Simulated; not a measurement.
# Magnetic order in a calculation of EuOF

EuOF, trigonal, space group R3̄m (No. 166). Collinear spins, PBE+U. Arrows show the moments; their direction in space is only a way to draw them. Other atoms are drawn small. Thin lines mark a cell that repeats in the calculation.

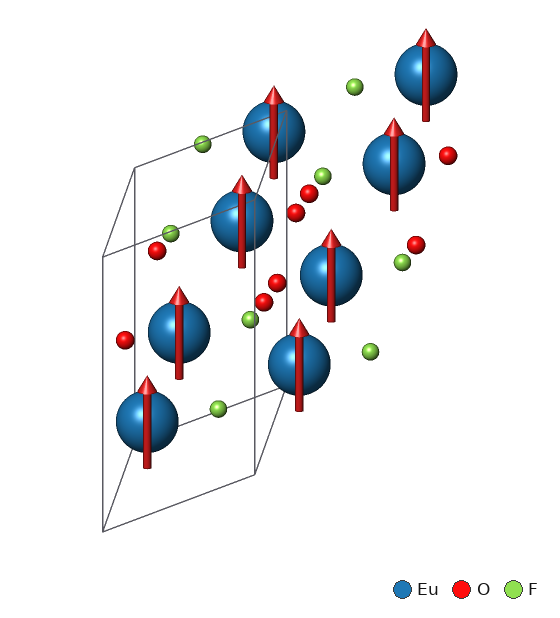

The Eu atoms carry 5.87 μB each, as the program attributes them to the atoms. All Eu moments point the same way: the order is ferromagnetic. One run doesn't tell whether another order has a lower energy.

Measured cost: 16 s on 4 threads of Arm Neoverse V2, shared host (SCF, PBE+U, spin-polarised, EuOF, 6 atoms, k-mesh 8×8×8, cutoff 420 eV).
